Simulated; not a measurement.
**Y_i (4-fold void) (+1) in a 64-atom cell of YF3 (Pnma)**

Wanted: the geometry of Y_i (4-fold void) at charge +1 in YF3 (Pnma), and the states that it brings. We take a cell of 64 host atoms with 1 Y put in.

Method: plane-wave PAW DFT, PBEsol; relaxation and single points of a defect supercell at fixed charge in a uniform background.

### Step 1. The structure

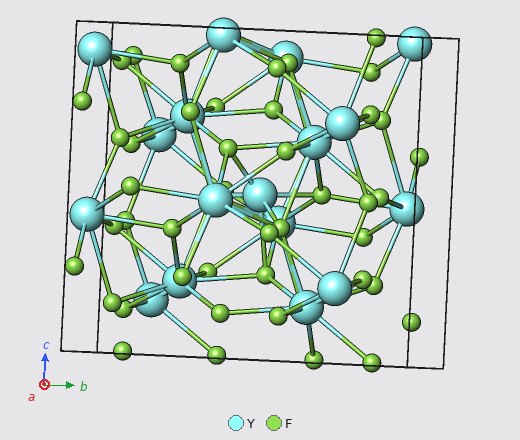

Start, viewed slightly off an axis; yttrium teal, fluorine green. Bonds to atoms that aren't drawn are left out.

The cell holds 65 atoms: 17 Y and 48 F. Cell: a = 9.320 Å, b = 9.320 Å, c = 8.738 Å, α = 90.0°, β = 90.0°, γ = 85.6°. It derives from YF3 (space group Pnma). Nearest the centre at fractional (0.485, 0.534, 0.053): Y65 at 0.00 Å, F26 at 1.83 Å, F13 at 1.84 Å, F19 at 1.84 Å, F54 at 1.86 Å, Y4 at 2.21 Å, F47 at 2.30 Å, F15 at 2.44 Å. The cell carries charge +1.

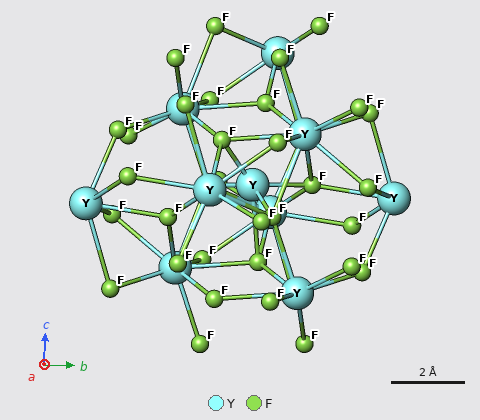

The atoms within 5 Å of the centre.

Structure file:

```xyz
65
Lattice="6.3310 6.8394 0.0000 -6.3310 6.8394 0.0000 0.0000 0.0000 8.7381" Properties=species:S:1:pos:R:3 pbc="T T T"
Y    -2.3368    5.1295    4.1010
Y     3.9943    5.1295    4.1010
Y    -0.8287    1.7098    1.9165
Y    -0.8287    8.5492    1.9165
Y     0.8287    5.1295    2.4525
Y     0.8287   11.9689    2.4525
Y    -3.9943    8.5492    0.2680
Y     2.3368    8.5492    0.2680
F     1.0450    2.9878    1.6515
F     1.0450    9.8272    1.6515
F     2.1205    3.8515    3.8360
F     2.1205   10.6909    3.8360
F    -2.1205    7.2712    0.5330
F     4.2105    7.2712    0.5330
F    -1.0450    6.4075    2.7175
F     5.2860    6.4075    2.7175
F    -3.0192    8.5492    2.5753
F     3.3118    8.5492    2.5753
F    -0.1463    5.1295    0.3908
F    -0.1463   11.9689    0.3908
F     0.1463    1.7098    3.9782
F     0.1463    8.5492    3.9782
F    -3.3118    5.1295    1.7937
F     3.0192    5.1295    1.7937
F    -5.2860    7.2712    1.6515
F     1.0450    7.2712    1.6515
F    -4.2105    6.4075    3.8360
F     2.1205    6.4075    3.8360
F    -2.1205    2.9878    0.5330
F    -2.1205    9.8272    0.5330
F    -1.0450    3.8515    2.7175
F    -1.0450   10.6909    2.7175
Y    -2.3368    5.1295    8.4700
Y     3.9943    5.1295    8.4700
Y    -0.8287    1.7098    6.2855
Y    -0.8287    8.5492    6.2855
Y     0.8287    5.1295    6.8216
Y     0.8287   11.9689    6.8216
Y    -3.9943    8.5492    4.6370
Y     2.3368    8.5492    4.6370
F     1.0450    2.9878    6.0206
F     1.0450    9.8272    6.0206
F     2.1205    3.8515    8.2051
F     2.1205   10.6909    8.2051
F    -2.1205    7.2712    4.9020
F     4.2105    7.2712    4.9020
F    -1.0450    6.4075    7.0865
F     5.2860    6.4075    7.0865
F    -3.0192    8.5492    6.9444
F     3.3118    8.5492    6.9444
F    -0.1463    5.1295    4.7598
F    -0.1463   11.9689    4.7598
F     0.1463    1.7098    8.3472
F     0.1463    8.5492    8.3472
F    -3.3118    5.1295    6.1627
F     3.0192    5.1295    6.1627
F    -5.2860    7.2712    6.0206
F     1.0450    7.2712    6.0206
F    -4.2105    6.4075    8.2051
F     2.1205    6.4075    8.2051
F    -2.1205    2.9878    4.9020
F    -2.1205    9.8272    4.9020
F    -1.0450    3.8515    7.0865
F    -1.0450   10.6909    7.0865
Y    -0.3106    6.9645    0.4591
```

Known beforehand: the electronic dielectric constant, (2.82, 2.74, 2.68), and the static one, (10.04, 9.91, 15.72), from a response run on this crystal (DFPT, PBEsol) at that run's own cell.

The cell's shortest repeat is 8.7 Å.

### Step 2. Geometry, PBEsol

Each atom starts 0.05 Å or so off its site in a random direction. Forces are taken at one point at (¼, ¼, ¼). The cell holds 1 electron fewer than the neutral one, with a uniform background that keeps it neutral on the whole.

Input file qp1.relax/input.yaml:

```yaml
crystal:
  lattice:
    - [6.33103595, 6.83936158, 0.0]
    - [-6.33103595, 6.83936158, 0.0]
    - [0.0, 0.0, 4.36903083]
  atoms:
    - { symbol: "Y", position: [0.19045052, 0.55954948, 0.93865484] }
    - { symbol: "Y", position: [0.69045052, 0.05954948, 0.93865484] }
    - { symbol: "Y", position: [0.05954948, 0.19045052, 0.43865484] }
    - { symbol: "Y", position: [0.55954948, 0.69045052, 0.43865484] }
    - { symbol: "Y", position: [0.44045052, 0.30954948, 0.56134516] }
    - { symbol: "Y", position: [0.94045052, 0.80954948, 0.56134516] }
    - { symbol: "Y", position: [0.30954948, 0.94045052, 0.06134516] }
    - { symbol: "Y", position: [0.80954948, 0.44045052, 0.06134516] }
    - { symbol: F, position: [0.30095837, 0.13589913, 0.3780092] }
    - { symbol: F, position: [0.80095837, 0.63589913, 0.3780092] }
    - { symbol: F, position: [0.44904163, 0.11410087, 0.8780092] }
    - { symbol: F, position: [0.94904163, 0.61410087, 0.8780092] }
    - { symbol: F, position: [0.36410087, 0.69904163, 0.1219908] }
    - { symbol: F, position: [0.86410087, 0.19904163, 0.1219908] }
    - { symbol: F, position: [0.38589913, 0.55095837, 0.6219908] }
    - { symbol: F, position: [0.88589913, 0.05095837, 0.6219908] }
    - { symbol: F, position: [0.38655222, 0.86344778, 0.58945129] }
    - { symbol: F, position: [0.88655222, 0.36344778, 0.58945129] }
    - { symbol: F, position: [0.36344778, 0.38655222, 0.08945129] }
    - { symbol: F, position: [0.86344778, 0.88655222, 0.08945129] }
    - { symbol: F, position: [0.13655222, 0.11344778, 0.91054871] }
    - { symbol: F, position: [0.63655222, 0.61344778, 0.91054871] }
    - { symbol: F, position: [0.11344778, 0.63655222, 0.41054871] }
    - { symbol: F, position: [0.61344778, 0.13655222, 0.41054871] }
    - { symbol: F, position: [0.11410087, 0.94904163, 0.3780092] }
    - { symbol: F, position: [0.61410087, 0.44904163, 0.3780092] }
    - { symbol: F, position: [0.13589913, 0.80095837, 0.8780092] }
    - { symbol: F, position: [0.63589913, 0.30095837, 0.8780092] }
    - { symbol: F, position: [0.05095837, 0.38589913, 0.1219908] }
    - { symbol: F, position: [0.55095837, 0.88589913, 0.1219908] }
    - { symbol: F, position: [0.19904163, 0.36410087, 0.6219908] }
    - { symbol: F, position: [0.69904163, 0.86410087, 0.6219908] }
  supercell: [1, 1, 2]
  defects:
    - { interstitial: { symbol: "Y", position: [0.484622, 0.533681, 0.052539] } }
total_charge: 1
basis:
  ecutwfc: 420
  xc_grid: 2
hamiltonian:
  xc: pbesol
kpoints:
  mp_grid: { grid: [1, 1, 1], shift: [0.25, 0.25, 0.25] }
scf:
  occupations: { method: fixed }
  max_iter: 60
output:
  forces: true
  charged_corrections: { epsilon: [2.82, 2.74, 2.68], static_epsilon: [10.04, 9.91, 15.72] }
relax:
  f_tol: 0.02
  max_steps: 80
  random_displacement: { amplitude: 0.05, seed: 9107 }
checkpoint:
  write: "../qp1.relax.run"
  compress: false
  write_wavefunctions: true
  write_every: 100000
```

On the command line:

```
> dft run input.yaml --threads 4 --pin off --max-ram 7536MiB --backend cpu --events-out ev --progress --plain --runs-dir out
```

Numbers of over 12 decimals in the logs are rounded to 6 here.

Output:

```text
[... repeated set-up lines and file paths are left out, and long positions are rounded to six places ...]
Engine: dft, aarch64-unknown-linux-gnu
Pseudopotentials: kind: paw
Pseudopotential: Y, paw, valence charge 11, recommended cutoff 420 eV (normal), Y.paw
Pseudopotential: F, paw, valence charge 7, recommended cutoff 420 eV (normal), F.paw
Functional definition: PBEsol
  exchange = pbesol_x
  correlation = pbesol_c
Crystal: 65 atoms, lattice volume = 756.720 Å³
Basis set: ecut = 420 eV, 14795 PW (Γ), exchange–correlation on 128×128×120 points (8 copies of the dense FFT grid, shifted against one another)
Bands: 326, of which v1, the nominal top of the filled ones, is band 261 counted from 1 (260 counted from 0)
Symmetry: 1 space group operations
k-points: 1
Non-local potential: Y, projectors of the file, l = 0: 3, l = 1: 2, l = 2: 2, l = 3: 1
Non-local potential: F, projectors of the file, l = 0: 2, l = 1: 2, l = 2: 1
PAW form: soft (Blöchl's): semilocal exchange-correlation on the pseudo side does not see the compensation charge
PAW frozen core: Y, regenerated for the run's functional, and the local potential with it (the file was generated under x = pbe(κ = 0.804, μ = 0.219515), c = pbe(β = 0.066725))
PAW frozen core: F, regenerated for the run's functional, and the local potential with it (the file was generated under x = pbe(κ = 0.804, μ = 0.219515), c = pbe(β = 0.066725))
PAW one-centre angular grid: Y, 590 points (default); XC on 64 Gauss nodes
PAW one-centre angular grid: F, 110 points (default); XC on 64 Gauss nodes
Initial density: superposition of atomic densities (neutral atoms scaled as one to the charged cell's electrons: chi_scale 0, normalization atom), corrected by the library's trained network
Initial wavefunctions: pseudopotential atomic-orbital guess
Functional: x = pbesol(κ = 0.804, μ = 0.123457), c = pbesol(β = 0.046)
SCF iter   1: F=—  HF=-103064.821621 eV  |F-HF|=—  |Δ(HF+E_count)|=         —  Δρ=1.96e-2  dr2=3.56e0  ethr=1.77e-3  ⟨swp⟩=5.0  Hψ=985  notcnv=0  defer=63
preconditioner: auto → Resta (q_TF=auto, 2.565 Å⁻¹)  ε∞=3.9  [insulator: Δε(μ)=0.379 eV  Ē_g=17.408 eV  n_scr=218 (ndim 8)  ℏωp=29.6 eV  f_vac=0.030  ε∞_Penn≈3.9]
SCF iter   2: F=—  HF=-103064.023878 eV  |F-HF|=—  |Δ(HF+E_count)|=   7.98e-1  Δρ=7.32e-3  dr2=4.58e-1  ethr=6.81e-4  ⟨swp⟩=3.0  Hψ=498  notcnv=0  defer=63
SCF iter   3: F=—  HF=-103063.944158 eV  |F-HF|=—  |Δ(HF+E_count)|=   7.97e-2  Δρ=4.46e-3  dr2=2.12e-1  ethr=8.77e-5  ⟨swp⟩=3.0  Hψ=502  notcnv=0  defer=63
SCF iter   4: F=—  HF=-103063.959859 eV  |F-HF|=—  |Δ(HF+E_count)|=   1.57e-2  Δρ=1.09e-2  dr2=1.18e0  ethr=4.07e-5  ⟨swp⟩=3.0  Hψ=514  notcnv=0  defer=63  recentre
SCF iter   5: F=—  HF=-103063.921180 eV  |F-HF|=—  |Δ(HF+E_count)|=   3.87e-2  Δρ=2.91e-3  dr2=9.01e-2  ethr=4.07e-5  ⟨swp⟩=3.0  Hψ=497  notcnv=0  defer=63
SCF iter   6: F=—  HF=-103063.909193 eV  |F-HF|=—  |Δ(HF+E_count)|=   1.20e-2  Δρ=1.40e-3  dr2=2.00e-2  ethr=1.73e-5  ⟨swp⟩=2.0  Hψ=268  notcnv=0  defer=63
SCF iter   7: F=—  HF=-103063.906743 eV  |F-HF|=—  |Δ(HF+E_count)|=   2.45e-3  Δρ=4.82e-4  dr2=2.13e-3  ethr=3.84e-6  ⟨swp⟩=2.0  Hψ=512  notcnv=0  defer=63
SCF iter   8: F=—  HF=-103063.907769 eV  |F-HF|=—  |Δ(HF+E_count)|=   1.03e-3  Δρ=9.13e-5  dr2=5.90e-5  ethr=4.07e-7  ⟨swp⟩=2.0  Hψ=472  notcnv=0  defer=63
SCF iter   9: F=—  HF=-103063.907774 eV  |F-HF|=—  |Δ(HF+E_count)|=   4.74e-6  Δρ=3.69e-5  dr2=1.12e-5  ethr=1.13e-8  ⟨swp⟩=2.0  Hψ=525  notcnv=0  defer=63
SCF iter  10: F=-103063.907772 eV  HF=-103063.907774 eV  |F-HF|=2.48e-6  |Δ(HF+E_count)|=   6.76e-7  Δρ=2.36e-5  dr2=3.63e-6  ethr=1.92e-9  ⟨swp⟩=4.0  Hψ=997  notcnv=0
SCF 1 converged in 10 iterations: F = -103063.907772 eV  dr2 = 3.63e-6
  greatest PAW one-centre occupation: 0.994 electrons in one spin orbital (limit 2), on the Y atom at site 64 (counted from 0), in its partial waves of l = 0
relax step   1: F+E_penalty+E_count = -103063.90777195 eV  Δ(F+E_penalty+E_count) = +0.000e0 eV  max|allowed force component| = 8.485e0 eV/Å  Δτ_max = 0.0000 Å  (10 SCF iters, dr2 threshold 1.00e-5 eV, accepted)
[... the SCF cycles and remarks between the steps are left out from here to the last step ...]
relax step   2: F+E_penalty+E_count = -103071.41568593 eV  Δ(F+E_penalty+E_count) = -7.508e0 eV  max|allowed force component| = 5.597e0 eV/Å  Δτ_max = 0.1950 Å  (12 SCF iters, dr2 threshold 1.00e-4 eV, accepted)
relax step   3: F+E_penalty+E_count = -103074.22204627 eV  Δ(F+E_penalty+E_count) = -2.806e0 eV  max|allowed force component| = 1.962e0 eV/Å  Δτ_max = 0.1948 Å  (7 SCF iters, dr2 threshold 1.00e-4 eV, accepted)
relax step   4: F+E_penalty+E_count = -103075.35051429 eV  Δ(F+E_penalty+E_count) = -1.128e0 eV  max|allowed force component| = 6.285e-1 eV/Å  Δτ_max = 0.2000 Å  (7 SCF iters, dr2 threshold 1.00e-4 eV, accepted)
relax step   5: F+E_penalty+E_count = -103075.68022037 eV  Δ(F+E_penalty+E_count) = -3.297e-1 eV  max|allowed force component| = 2.874e-1 eV/Å  Δτ_max = 0.2000 Å  (6 SCF iters, dr2 threshold 4.05e-5 eV, accepted)
relax step   6: F+E_penalty+E_count = -103075.78865332 eV  Δ(F+E_penalty+E_count) = -1.084e-1 eV  max|allowed force component| = 2.138e-1 eV/Å  Δτ_max = 0.2000 Å  (7 SCF iters, dr2 threshold 8.48e-6 eV, accepted)
relax step   7: F+E_penalty+E_count = -103075.80072366 eV  Δ(F+E_penalty+E_count) = -1.207e-2 eV  max|allowed force component| = 1.305e-1 eV/Å  Δτ_max = 0.0507 Å  (6 SCF iters, dr2 threshold 9.56e-6 eV, accepted)
relax step   8: F+E_penalty+E_count = -103075.80602273 eV  Δ(F+E_penalty+E_count) = -5.299e-3 eV  max|allowed force component| = 4.109e-2 eV/Å  Δτ_max = 0.0218 Å  (5 SCF iters, dr2 threshold 6.34e-6 eV, accepted)
SCF iter   1: F=—  HF=-103075.806077 eV  |F-HF|=—  |Δ(HF+E_count)|=         —  Δρ=5.80e-4  dr2=1.95e-3  ethr=2.70e-6  ⟨swp⟩=5.0  Hψ=652  notcnv=0  defer=63
SCF iter   2: F=—  HF=-103075.805734 eV  |F-HF|=—  |Δ(HF+E_count)|=   3.42e-4  Δρ=2.70e-4  dr2=3.16e-4  ethr=3.73e-7  ⟨swp⟩=2.0  Hψ=496  notcnv=0  defer=63
SCF iter   3: F=—  HF=-103075.805668 eV  |F-HF|=—  |Δ(HF+E_count)|=   6.66e-5  Δρ=1.19e-4  dr2=6.94e-5  ethr=6.06e-8  ⟨swp⟩=2.0  Hψ=447  notcnv=0  defer=57
SCF iter   4: F=—  HF=-103075.806943 eV  |F-HF|=—  |Δ(HF+E_count)|=   1.27e-3  Δρ=2.26e-5  dr2=3.13e-6  ethr=1.33e-8  ⟨swp⟩=2.0  Hψ=465  notcnv=0  defer=57
SCF iter   5: F=—  HF=-103075.806943 eV  |F-HF|=—  |Δ(HF+E_count)|=   2.08e-7  Δρ=1.53e-5  dr2=1.06e-6  ethr=6.00e-10  ⟨swp⟩=2.0  Hψ=513  notcnv=0  defer=57
SCF iter   6: F=-103075.806943 eV  HF=-103075.806943 eV  |F-HF|=4.51e-9  |Δ(HF+E_count)|=   2.36e-7  Δρ=3.21e-6  dr2=5.09e-8  ethr=1.92e-11  ⟨swp⟩=3.0  Hψ=1105  notcnv=0
SCF 9 converged in 6 iterations: F = -103075.806943 eV  dr2 = 5.09e-8
relax step   9: F+E_penalty+E_count = -103075.80694260 eV  Δ(F+E_penalty+E_count) = -9.199e-4 eV  max|allowed force component| = 1.346e-2 eV/Å  Δτ_max = 0.0121 Å  (6 SCF iters, accepted)
NSCF: frozen V_eff on 1 k-points
the band table was solved once a step of the walk had ended and its energy, with any forces and stress, was formed, with the checks that follow a solve (1357 applications of the Hamiltonian). They found nothing against the state; [...]
SCF converged after 6 iterations
Free energy (F): -103075.806943 eV
Harris-Foulkes:  -103075.806943 eV  (|F-HF|=4.51e-9)
Internal energy: -103075.806943 eV  (E = F + TS)
E sigma→0 (E₀):  -103075.806943 eV
Fermi energy:    12.235991 eV
--- Per-component energies (eV) ---
  E_band       = -2414.290521
  E_kinetic    = 15132.482154
  E_local      = -32677.068885  (includes V_loc(G=0)·N_el)
  E_nonlocal   = 4410.810638
  E_hartree    = 11547.621648
  E_xc         = -6727.234820
  E_vxc        = -8282.672224  (∫ρ·V_xc dr)
  E_paw        = -56448.965241  (= ΣΔE_a)
  E_vpaw       = -4093.185380  (= ΣTr[D̂ρ^β])
  E_aug_tail   = 0.098271  (compensation charges beyond the density's cutoff)
  E_ewald      = -38318.117090
  E_core_change = 4.566384  (= ΣΔE_core)
  E_smearing   = -0.000000  (= −TS)
  E_closure    = -0.000000  (closes the sum)
  E_deformation_potential = 17.644342  (in the stress; not in F)
  Σ components = -103075.806943   (vs F -103075.806943, Δ=0.00e0)
--- Forces (eV/Å), atoms counted from 1 ---
  atom   1  Y     -0.00559300    -0.00155659    -0.00115394
  atom   2  Y      0.00473014     0.00179888    -0.00375448
  [... 1 atom left out ...]
  atom   4  Y     -0.00153474     0.00128200     0.00032411
  [... 8 atoms left out ...]
  atom  13  F      0.00259448     0.00569173    -0.00127388
  [... 1 atom left out ...]
  atom  15  F     -0.00014552     0.00094856     0.00077209
  [... 3 atoms left out ...]
  atom  19  F      0.00446705     0.00246550    -0.00139005
  [... 6 atoms left out ...]
  atom  26  F     -0.00311165    -0.00147817    -0.00227517
  [... 6 atoms left out ...]
  atom  33  Y     -0.00178400    -0.00277569     0.00192080
  [... 13 atoms left out ...]
  atom  47  F      0.00419758    -0.00116669     0.00311867
  [... 6 atoms left out ...]
  atom  54  F     -0.00029893     0.00266231     0.00306108
  [... 5 atoms left out ...]
  atom  60  F     -0.00995006    -0.01345737    -0.00504280
  [... 4 atoms left out ...]
  atom  65  Y      0.00143739    -0.00131572     0.00022493
  max |Σ_I F_I| component: 3.42e-5 eV/Å
--- Charged-cell corrections in eV (Makov–Payne, q = +1.000 e, ε = [10.040, 9.910, 15.720]) ---
  F (periodic)     = -103075.806943  (uncorrected; the corrections below are reported, never added to it)
  E_corr1          = +0.187644  (monopole, q²α_M/2ε̄L, of the cell on which ε is isotropic)
  F Makov-Payne    = -103075.619298  (F + E_corr1; no measured alignment; for a localised charge, not one spread in a band: unchecked)
  no potential alignment in this run, which stands beside a crystal: run the host's input off dft write-host-input, and read the two finished runs by dft place-levels (neither reads a slab, a wire or a sheet, whose cell leaves a vacuum)
--- Band table (eV) ---
  k-point 0: bands = ["-32.4551", "-32.4472", "-32.4348", "-32.4309", [... 318 left out ...] "16.1588", "16.1713", "16.1906", "16.2279"]
--- Relaxed structure (9 steps of the walk, 9 accepted, 0 SCFs on fresh bases) ---
  F+E_penalty+E_count = -103075.80694260 eV   max|allowed force component| = 1.346e-2 eV/Å
  atoms:
    - { symbol: Y, position: [0.184907, 0.562045, 0.463716] }
    - { symbol: Y, position: [0.698875, 0.061417, 0.468098] }
    [... 1 atom left out ...]
    - { symbol: Y, position: [0.547500, 0.714963, 0.255762] }
    [... 8 atoms left out ...]
    - { symbol: F, position: [0.349515, 0.698889, 0.066159] }
    [... 1 atom left out ...]
    - { symbol: F, position: [0.391578, 0.544775, 0.309639] }
    [... 3 atoms left out ...]
    - { symbol: F, position: [0.321987, 0.394859, 0.085136] }
    [... 6 atoms left out ...]
    - { symbol: F, position: [0.622253, 0.409466, 0.196380] }
    [... 6 atoms left out ...]
    - { symbol: Y, position: [0.171612, 0.564587, 0.953570] }
    [... 13 atoms left out ...]
    - { symbol: F, position: [0.377536, 0.592741, 0.804964] }
    [... 6 atoms left out ...]
    - { symbol: F, position: [0.677715, 0.607143, 0.916119] }
    [... 5 atoms left out ...]
    - { symbol: F, position: [0.650426, 0.303076, 0.935391] }
    [... 4 atoms left out ...]
    - { symbol: Y, position: [0.499885, 0.500980, 0.000606] }
```

Wall time 3.3 min (4 threads of Arm Neoverse N1, shared host); peak memory 1.7 GiB; 13 min of CPU time.

Step by step:

| step | energy less that of the first step (eV) | largest force component (eV/Å) |
| --- | --- | --- |
| 1 | 0.0000 | 8.4851 |
| 2 | -7.5079 | 5.5971 |
| 3 | -10.3143 | 1.9618 |
| 4 | -11.4427 | 0.6285 |
| 5 | -11.7724 | 0.2874 |
| 6 | -11.8809 | 0.2138 |
| 7 | -11.8930 | 0.1305 |
| 8 | -11.8983 | 0.0411 |
| 9 | -11.8992 | 0.0135 |

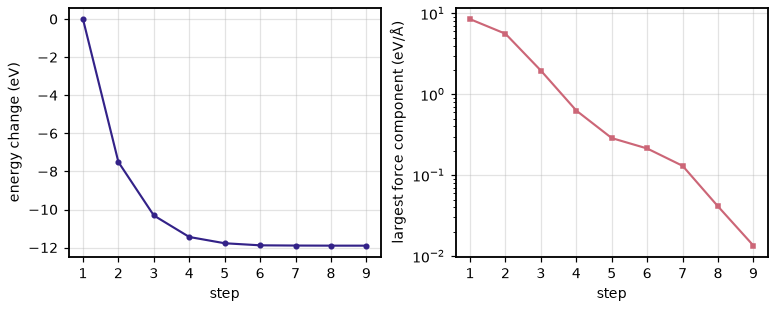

Energy and largest force along the relaxation.

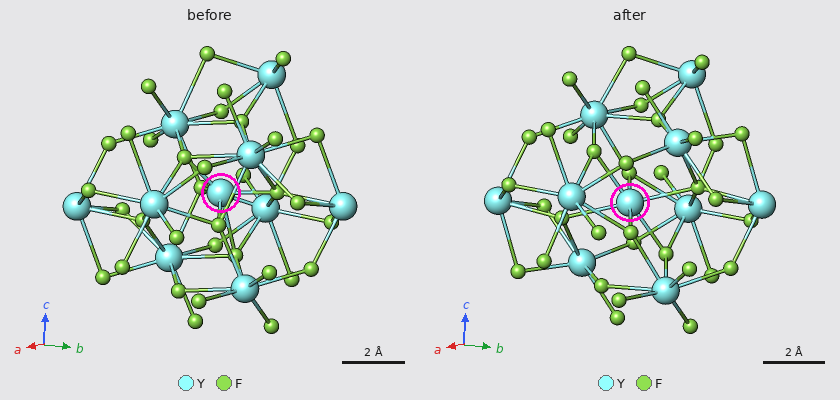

Before and after: the atoms that start within 5 Å of the centre. Y65, which moves most, is ringed if it is among them.

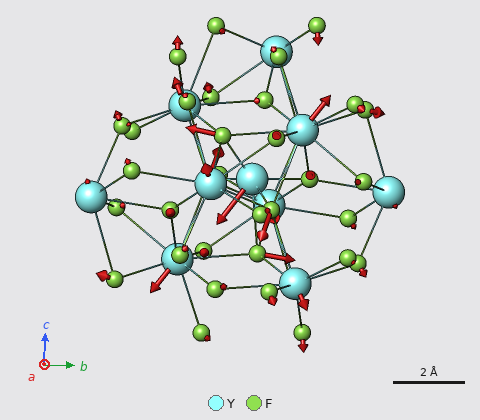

Displacements in the relaxation from the typed sites near the centre, exaggerated, the mean shift taken out; the longest in the cell stands for 0.56 Å.

The atoms that moved most (Å, from the sites as typed, ahead of the random displacement, the mean shift of all atoms taken out):

| atom | dx | dy | dz | length |
| --- | --- | --- | --- | --- |
| Y65 | 0.306 | -0.123 | -0.452 | 0.560 |
| F19 | -0.313 | -0.231 | 0.355 | 0.526 |
| F54 | 0.303 | 0.234 | -0.341 | 0.512 |
| Y4 | -0.229 | 0.081 | 0.320 | 0.402 |
| F47 | -0.315 | 0.224 | -0.051 | 0.391 |
| Y37 | 0.220 | -0.078 | -0.306 | 0.385 |
| F26 | 0.304 | -0.219 | 0.066 | 0.381 |
| Y5 | 0.009 | -0.135 | 0.211 | 0.251 |

The largest force component ends at 0.0135 eV/Å, within the tolerance of 0.02 eV/Å. The energy fell by 11.90 eV, counted from the randomly displaced start.

Neighbours of Y65 at the end:

| atom | distance (Å) |
| --- | --- |
| F54 | 2.127 |
| F19 | 2.127 |
| F47 | 2.192 |
| F26 | 2.192 |
| F13 | 2.301 |
| F60 | 2.301 |
| F58 | 2.900 |
| F15 | 2.901 |

(Part 1 of 2 ends here.)

[Logs are printed without paths, hosts, clocks, repeated set-up lines and the standing remarks that a program may print on its own settings, such as how far it seeks lower states.]

[Hosts, paths, dates, database ids (printed as entryN), source tags and the programs' standing remarks are cut or masked in the printed files.]

[A defect's name tells the site on which it was built; relaxed atoms can leave that site.]

[For some hosts the program warned that the k-mesh of the response run may be too coarse for force constants and the static dielectric constant; such warnings are not shown here.]
